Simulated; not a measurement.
# Relaxation around As on the Mg site in MgF₂

As on the Mg site in MgF₂, a crystal with space group P4₂/mnm: charge state +2, in a supercell of 72 atoms whose total spin moment was set to 1 μB. The atoms were relaxed with PBEsol.

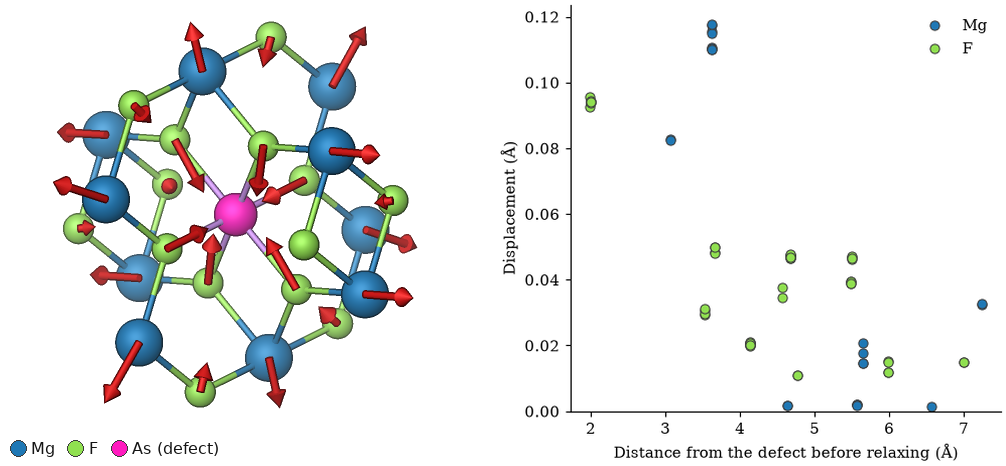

Left: the surroundings of the defect before relaxing, with arrows 13 times as long as the displacements. Right: how far each other atom moves.

The nearest neighbours of the As atom are six F. Their distance from it shrinks from 2.00 to 1.91 Å on average. The largest displacement of another atom is 0.12 Å; beyond 4.6 Å, half the shortest distance between a defect and its periodic image, no atom moves by more than 0.05 Å.

Measured cost: 3.1 min on 4 threads of Intel Xeon Platinum 8259CL at 2.50GHz (Skylake/Cascade Lake), shared host (relaxation of atoms, PBEsol, spin-polarised, Mg23AsF48, 72 atoms, charge +2, k-mesh 1×1×1, cutoff 420 eV).
